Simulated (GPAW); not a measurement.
# Dielectric function of BeTe

BeTe in the cubic space group F4̄3m, a = 5.626 Å. The run used LDA in GPAW, in the random-phase approximation with local fields, on a mesh of 16 × 16 × 16 k-points, with Lorentzian lines of 0.20 eV full width, widened afterwards by a Gaussian of 0.36 eV to dampen the ripples of the k-mesh.

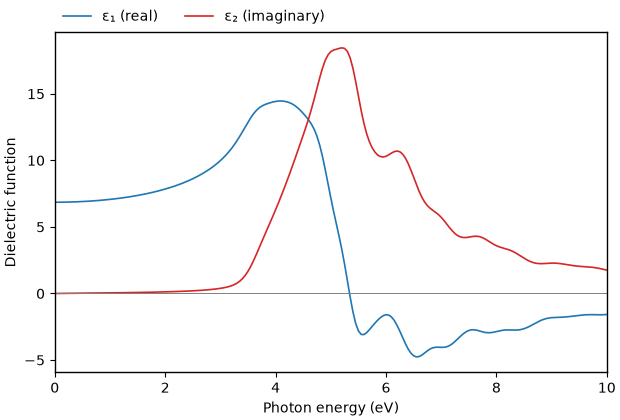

## Exercises

1. What refractive index does the plot give for light well below the gap?
2. At which photon energy is ε₂ largest?

## Answers

1. √6.85 = 2.62.
2. At 5.2 eV.

Weak waves in the curves can still stem from the k-mesh. Excitons are missing, so measured absorption is stronger near its onset. The smallest gap of all, 1.88 eV on the mesh, is indirect; the weak absorption that sets in there needs phonons and is missing here. LDA as a rule gives too small gaps, so direct absorption probably starts at a higher energy in the real crystal. Spin–orbit coupling, sizeable for Te, isn't included.

Values given without a source come from calculations.

Measured cost of this study's runs, whether or not they are used above (GPAW, LDA, BeTe, 2 atoms, cutoff 250 eV), all on 1 thread of Arm Neoverse V2, shared host:

| run | k-mesh | local-field cutoff | wall time |
| --- | --- | --- | --- |
| SCF | 7×7×7 | – | 1.9 s |
| states at fixed density | 16×16×16 | – | 37 s |
| dielectric function | 16×16×16 | 60 eV | 5.4 s |

Each time is that of one step. Some steps read the files of earlier runs, which need not all be listed here.
